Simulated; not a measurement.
# TaNbO: a trial structure relaxed, part 4 of 4

The task: take a trial cell of TaNbO to zero force and stress.

DFT PBE, scalar-relativistic, plane waves, PAW.

### 6 Spin check on a coarse mesh

The input, input.yaml:

```yaml
crystal:
  lattice:
    - [4.4707442992, 0.0, 0.0]
    - [-2.2353721496, 3.871778137, 0.0]
    - [0.0, 0.0, 2.7638815803]
  atoms:
    - { symbol: Ta, position: [0.3333333333, 0.6666666667, 0.5], spin: 1.0 }
    - { symbol: Nb, position: [0.0, 0.0, 0.5] }
    - { symbol: O, position: [0.6666666667, 0.3333333333, 0.0] }
basis:
  ecutwfc: 420
kpoints:
  mp_grid: { grid: [6, 6, 6] }
hamiltonian:
  xc: pbe
scf:
  occupations: { method: gaussian, width: 0.1 }
  lower_state_search: "off"
output:
  forces: true
  stress: true
  eigenvalues: true
  populations: true
magnetization:
  spin_polarized: true
```

The run is started by

```sh
dft run input.yaml --threads 1 --pin off --max-ram 2560MiB --backend cpu --events-out ev --progress --plain --runs-dir out
```

Standard output, shortened:

```text
[...]
SCF converged after 24 iterations
Magnetization: 0.1647 μB (16.0824 up, 15.9176 down)
Absolute magnetization: 0.1648 μB (∫|ρ↑−ρ↓|, with the PAW one-centre terms)
Spin contamination: 0.0004 ħ² per cell (⟨S²⟩ above its minimum at these occupations)
Per-site moments (μB) at R_I (Å): [(0.045333946892360276, 1.0647389876656028), (0.03548357258053956, 1.0647389876656028), (0.036925682067484235, 1.14010115187375)]
[...]
        0.245324       0.000000       0.000000
        0.000000       0.245324      -0.000000
        0.000000      -0.000000      -0.071785
  P = ⅓ Tr σ = 0.1396 GPa (1.396 kbar)
--- Band table (eV; the first three rows and the last of 56) ---
[... band rows left out ...]
[...]
--- Löwdin populations: 3 sites ---
  site symbol       q [e]    m [muB]
     0     Ta     12.4552     0.0702
     1     Nb     12.7852     0.0531
     2      O      6.6068     0.0396
  spilling = 0.004772 (of n_electrons = 32.000000)
```

It took 14 s on 1 thread of Intel Xeon at 2.70GHz, shared host; peak memory 0.39 GiB.

Site by site:

```csv
atom,moment in the atom's sphere (μB),Löwdin electrons
Ta1,0.05,12.46
Nb2,0.04,12.79
O3,0.04,6.61
```

The Löwdin counts miss 0.15 of the 32 electrons, which the atomic orbitals do not span, so they are no charges.

The same cell is solved with trial moments on Ta. The largest site moment that stays is 0.05 μB and the cell's total 0.16 μB. The workflow keeps spin only above 0.25 μB on a site, so the next run goes without spin.

### 7 Relaxation on the finer mesh

The end of the coarse run is made exact in the group found at a tolerance of 0.06 Å and reduced to its primitive cell.

The input, input.yaml:

```yaml
crystal:
  lattice:
    - [4.4707442992, 0.0, 0.0]
    - [-2.2353721496, 3.871778137, 0.0]
    - [0.0, 0.0, 2.7638815803]
  atoms:
    - { symbol: Ta, position: [0.3333333333, 0.6666666667, 0.5] }
    - { symbol: Nb, position: [0.0, 0.0, 0.5] }
    - { symbol: O, position: [0.6666666667, 0.3333333333, 0.0] }
basis:
  ecutwfc: 420
kpoints:
  mp_grid: { grid: [12, 12, 16] }
hamiltonian:
  xc: pbe
scf:
  occupations: { method: gaussian, width: 0.1 }
output:
  forces: true
  stress: true
  eigenvalues: true
  write_density: true
  write_potential: true
  elf: true
  volumetric_format: npy
relax:
  adjacent_minimum: "off"
  f_tol: 0.01
  max_steps: 80
  cell: { stress_tol: 0.05 }
```

The run is started by

```sh
dft run input.yaml --threads 1 --pin off --max-ram 2560MiB --backend cpu --events-out ev --progress --plain --runs-dir out
```

Standard output, shortened:

```text
Warning: RAYON_NUM_THREADS=1 ignored (pool sized by the plan → 1); use --threads N
[...]
[... 5 set-up lines as earlier in the session ...]
[...]
Crystal: 3 atoms, lattice volume = 47.842 Å³
[...]
  cell:  # Å, volume = 47.8330 Å³
    - [4.467809014171192, -2.52995307057233e-33, -3.8790872671904666e-20]
    - [-2.233904507085596, 3.869236105529361, 1.9395436335952607e-20]
    - [-2.3981102761766166e-20, 1.9550689501432176e-34, 2.7669922332422723]
  atoms:
    - { symbol: Ta, position: [0.33333333333333326, 0.6666666666666665, 0.5] }
    - { symbol: Nb, position: [-2.1704327693582717e-34, -4.5321196346439875e-34, 0.5] }
    - { symbol: O, position: [0.6666666666666666, 0.33333333333333326, -2.7083389842945504e-35] }
```

It took 59 s on 1 thread of Intel Xeon at 2.70GHz, shared host; peak memory 0.52 GiB.

Relaxation path:

| step | energy from step 1 (eV/cell) | largest force component (eV/Å) | pressure (GPa) | volume (Å³) |
| --- | --- | --- | --- | --- |
| 1 | 0.0000 | 0.0000 | 0.00 | 47.84 |
| 2 | 0.0001 | 0.0000 | -0.12 | 47.88 |
| 3 | -0.0001 | 0.0000 | 0.01 | 47.83 |
| 4 | -0.0001 | 0.0000 | 0.01 | 47.83 |

Step 1 is the start. Step 4 repeats the geometry before it on a plane-wave basis chosen anew for that cell, so its energy need not be comparable with the rows above. Step 2 was tried and not accepted.

|  | before | after | change |
| --- | --- | --- | --- |
| a (Å) | 4.471 | 4.468 | -0.1 % |
| b (Å) | 4.471 | 4.468 | -0.1 % |
| c (Å) | 2.764 | 2.767 | +0.1 % |
| volume (Å³/atom) | 15.95 | 15.94 | 0.0 % |
| shortest distance (Å) | 2.581 | 2.579 | -0.1 % |
| space group (0.01 Å) | P-6m2 | P-6m2 | same |

Forces and stress were held to the start's 12 operations: a distortion of lower symmetry was not tested.

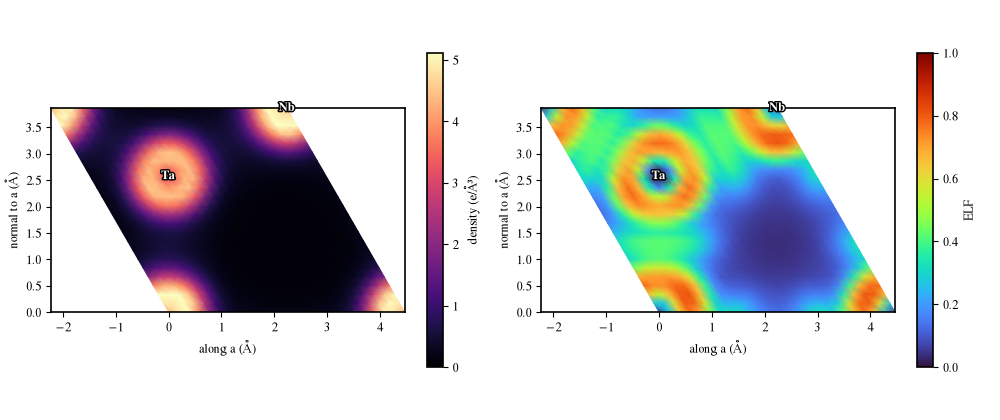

Density (left) and ELF (right) in a lattice plane of the grid's cell (edges 4.47 and 4.47 Å, at 0.500 of the third edge), which holds Ta and Nb. Only atoms in the plane are labelled. Both are smooth fields of the valence electrons: close to the nuclei they are not physical.

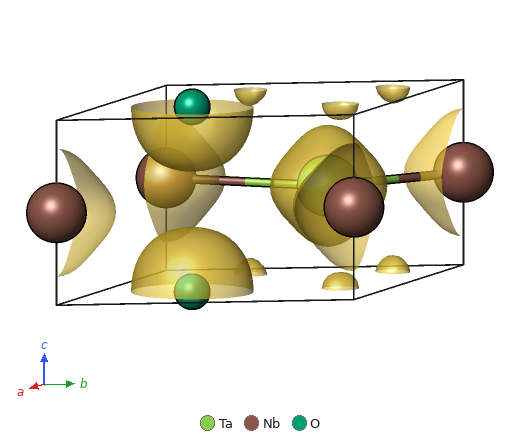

Surface of ELF = 0.54, drawn in one cell.

Maxima of ELF outside the ion cores: 0.87 in the shell around O, 0.6 Å from O; 0.60 between the atoms, 1.9 Å from Ta.

### 8 Variant: mixing.algorithm msr1, mixing.beta 0.7

The input, input.yaml:

```yaml
crystal:
  lattice:
    - [4.4678090142, 0.0, 0.0]
    - [-2.2339045071, 3.8692361055, 0.0]
    - [0.0, 0.0, 2.7669922332]
  atoms:
    - { symbol: Ta, position: [0.3333333333, 0.6666666667, 0.5] }
    - { symbol: Nb, position: [0.0, 0.0, 0.5] }
    - { symbol: O, position: [0.6666666667, 0.3333333333, 0.0] }
basis:
  ecutwfc: 420
kpoints:
  mp_grid: { grid: [12, 12, 16] }
hamiltonian:
  xc: pbe
scf:
  occupations: { method: gaussian, width: 0.1 }
  mixing: { algorithm: msr1, beta: 0.7 }
output:
  forces: true
  eigenvalues: true
  stress: true
```

The run is started by

```sh
dft run input.yaml --threads 1 --pin off --max-ram 2560MiB --backend cpu --events-out ev --progress --plain --runs-dir out
```

Standard output, shortened:

```text
Warning: RAYON_NUM_THREADS=1 ignored (pool sized by the plan → 1); use --threads N
[...]
[... 5 set-up lines as earlier in the session ...]
[...]
Crystal: 3 atoms, lattice volume = 47.833 Å³
[...]
--- Stress (GPa, compression-positive) ---
        0.014282       0.000000       0.000000
        0.000000       0.014282       0.000000
        0.000000       0.000000       0.014541
  P = ⅓ Tr σ = 0.0144 GPa (0.144 kbar)
--- Band table (eV; the first three rows and the last of 171) ---
  k-point 0: bands = ["-52.9777", "-39.8554", "-19.7021", "-19.7021", "-19.0234", "-15.8904", "-15.8904", "-15.3837", "-2.9463", "10.1120", "10.4384", "10.4384", "12.2963", "13.5080", "13.6518", "14.8389", "14.8389", "16.8717", "16.8717", "17.0726"]
[...]
```

Wall time 13 s (1 thread of Intel Xeon at 2.70GHz, shared host); peak memory 0.48 GiB.

```csv
run,ending,energy change,pressure (GPa),gap (eV),force (eV/Å),cycles,time
step 7,converged,0,0.0,0.00,0.00,-,59 s
variant,converged,0.0 meV/atom,0.0,0.00,0.00,8,13 s
```

Same state: the changed mixing leaves the energy within 0.5 meV/atom.

### 9 Results

What follows sums up all 4 parts. Changes of volume or cell count from the first structure of part 1.

| quantity | value |
| --- | --- |
| symmetry at the end (tolerance 0.05 Å) | space group P-6m2 (No. 187) |
| conventional cell | a = 4.468 Å, b = 4.468 Å, c = 2.767 Å, α = 90.00°, β = 90.00°, γ = 120.00° |
| volume | 15.94 Å³/atom |
| energy over the elements (uncorrected; H, N, O, F and Cl as molecules) | +1.03 eV/atom |
| gap on the mesh | none (metal) |

In words: The space group P-6m2 (No. 187) is kept, and the volume per atom shrinks by 7.0 % from the first guess. The formation energy is positive, so the separate elements lie lower. No finished test with a distortion of lower symmetry is shown, so the end may be a saddle point. Spin-orbit coupling is left out for Ta. Some metallic runs here have no spin polarisation while others do, so their energies compare only roughly. Other magnetic orders were not searched.
